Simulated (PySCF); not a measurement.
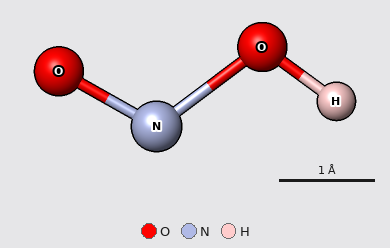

*The structure (ball-and-stick view, seen on its broad side).*

## NHO₂: single-point calculation

The run: single-point calculation of NHO₂ (nitrous acid), SMILES O=NO. Method and program: wB97X/def2-TZVP, RKS (PySCF 2.14.0).

The geometry comes from this level: GFN2-xTB.

The input (run.py)
```python
from pyscf import gto, dft

system = gto.M(
    atom=[
    ('O', (0.424700, 0.045690, 1.471310)),
    ('N', (0.319310, -0.411420, 0.387280)),
    ('O', (-0.357270, 0.415910, -0.505360)),
    ('H', (-0.386730, -0.050180, -1.353230)),
],
    spin=0,
    verbose=4,
    basis='def2-tzvp',
    max_memory=1860,
)

calc0 = dft.RKS(system)
calc0.xc = 'wb97x'
calc0.grids.level = 5
calc0.conv_tol = 1e-10
calc0.kernel()
if not calc0.converged:
    calc0 = calc0.newton().run(calc0.mo_coeff, calc0.mo_occ)

etot = calc0.e_tot
print('E(%s) = %.9f' % ('WB97X', etot))
```

Run on 1 thread of Intel Xeon @ 2.50GHz (Skylake/Cascade Lake), 32 GiB of memory available, shared host.

Launch command:
```bash
OMP_NUM_THREADS=1 python run.py
```

The program's output
```
PySCF version 2.14.0

[INPUT] num. atoms = 4
[INPUT] num. electrons = 24
[INPUT] charge = 0
[INPUT] spin (= nelec alpha-beta = 2S) = 0
[INPUT] symmetry False subgroup None
[INPUT] Mole.unit = angstrom
[INPUT] Symbol           X                Y                Z      unit          X                Y                Z       unit  Magmom
[INPUT]  1 O      0.424700000000   0.045690000000   1.471310000000 AA    0.802566685103   0.086341586631   2.780372944334 Bohr   0.0
[INPUT]  2 N      0.319310000000  -0.411420000000   0.387280000000 AA    0.603408448835  -0.777471122169   0.731853133522 Bohr   0.0
[INPUT]  3 O     -0.357270000000   0.415910000000  -0.505360000000 AA   -0.675142452523   0.785955992468  -0.954991994310 Bohr   0.0
[INPUT]  4 H     -0.386730000000  -0.050180000000  -1.353230000000 AA   -0.730813784153  -0.094826456931  -2.557234083545 Bohr   0.0

nuclear repulsion = 69.8154170979386
number of shells = 37
number of NR pGTOs = 146
number of NR cGTOs = 99
basis = def2-tzvp
ecp = {}

******** <class 'pyscf.dft.rks.RKS'> ********
method = RKS
initial guess = minao
damping factor = 0
level_shift factor = 0
DIIS = <class 'pyscf.scf.diis.CDIIS'>
diis_start_cycle = 1
diis_space = 8
diis_damp = 0
SCF conv_tol = 1e-10
SCF conv_tol_grad = None
SCF max_cycles = 50
direct_scf = True
direct_scf_tol = 1e-13
XC library pyscf.dft.libxc version 7.0.0
    S. Lehtola, C. Steigemann, M. J.T. Oliveira, and M. A.L. Marques.,  SoftwareX 7, 1–5 (2018)
XC functionals = wb97x
radial grids:
    Treutler-Ahlrichs [JCP 102, 346 (1995); DOI:10.1063/1.469408] (M4) radial grids

becke partition: Becke, JCP 88, 2547 (1988); DOI:10.1063/1.454033
pruning grids: <function nwchem_prune>
grids dens level: 5
symmetrized grids: False
atomic radii adjust function: <function treutler_atomic_radii_adjust>
small_rho_cutoff = 0
Set gradient conv threshold to 1e-05
Initial guess from minao.
tot grids = 151616
init E= -206.025857967608
  HOMO = -0.284316420321204  LUMO = -0.0918580775707198  gap/eV = 5.23706
cycle= 1 E= -205.579034819602  delta_E= 0.447  |g|= 0.943  |ddm|= 1.77
  HOMO = -0.334754698032249  LUMO = -0.0356290883645158  gap/eV = 8.13962
cycle= 2 E= -205.435459646067  delta_E= 0.144  |g|= 1.39  |ddm|= 0.947
  HOMO = -0.389738298071315  LUMO = -0.00122177890852271  gap/eV = 10.57207
cycle= 3 E= -205.737464619161  delta_E= -0.302  |g|= 0.116  |ddm|= 0.558
  HOMO = -0.386370381272449  LUMO = 0.00920742150997711  gap/eV = 10.76422
cycle= 4 E= -205.738641868386  delta_E= -0.00118  |g|= 0.0819  |ddm|= 0.0869
  HOMO = -0.388678215917231  LUMO = 0.00881765750747121  gap/eV = 10.81641
cycle= 5 E= -205.739768096112  delta_E= -0.00113  |g|= 0.00961  |ddm|= 0.0432
  HOMO = -0.388928535231237  LUMO = 0.00969744611739287  gap/eV = 10.84717
cycle= 6 E= -205.739808115866  delta_E= -4e-05  |g|= 0.00257  |ddm|= 0.0167
  HOMO = -0.388887138728862  LUMO = 0.0097292123403605  gap/eV = 10.84690
cycle= 7 E= -205.739814102373  delta_E= -5.99e-06  |g|= 0.000801  |ddm|= 0.00751
  HOMO = -0.389071582049013  LUMO = 0.00955577459475876  gap/eV = 10.84720
cycle= 8 E= -205.739814592665  delta_E= -4.9e-07  |g|= 0.000298  |ddm|= 0.00185
  HOMO = -0.389015941003144  LUMO = 0.00963384713755744  gap/eV = 10.84781
cycle= 9 E= -205.739814652548  delta_E= -5.99e-08  |g|= 7.06e-05  |ddm|= 0.000679
  HOMO = -0.389023744585018  LUMO = 0.00962870919849479  gap/eV = 10.84789
cycle= 10 E= -205.739814656196  delta_E= -3.65e-09  |g|= 1.59e-05  |ddm|= 0.000231
  HOMO = -0.389023084312605  LUMO = 0.00962974990310528  gap/eV = 10.84790
cycle= 11 E= -205.739814656404  delta_E= -2.08e-10  |g|= 4.54e-06  |ddm|= 5.42e-05
  HOMO = -0.389023347579325  LUMO = 0.0096297860249237  gap/eV = 10.84790
cycle= 12 E= -205.739814656414  delta_E= -1.02e-11  |g|= 1.85e-06  |ddm|= 7.48e-06
  HOMO = -0.389023283420343  LUMO = 0.00962964850390335  gap/eV = 10.84790
```

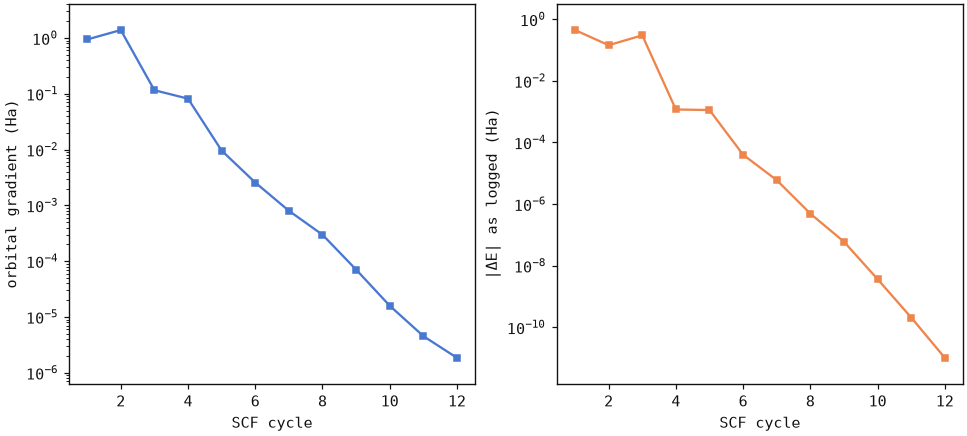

*Convergence of the self-consistent field: orbital gradient and size of the energy change against the SCF cycle.*

The residual falls almost steadily, with no more than small rises.

```
Extra cycle  E= -205.739814656416  delta_E= -1.19e-12  |g|= 2.3e-06  |ddm|= 1.96e-06
converged SCF energy = -205.739814656416
E(WB97X) = -205.739814656
```

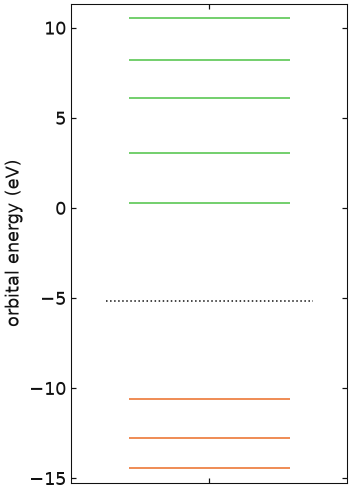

*Orbital energies near the frontier; the dotted line parts filled from empty levels, and levels within 0.02 eV of each other stand side by side.*

Highest filled −10.59 eV, lowest empty 0.26 eV, 10.85 eV apart.

Summary

| quantity | value |
| --- | --- |
| outcome | converged |
| total energy | −205.739815 hartree |
| basis functions | 99 |
| HOMO | −10.59 eV |
| LUMO | 0.26 eV |
| dipole moment | 2.39 D |
| wall time | 39 s |
| peak memory | 0.48 GiB |
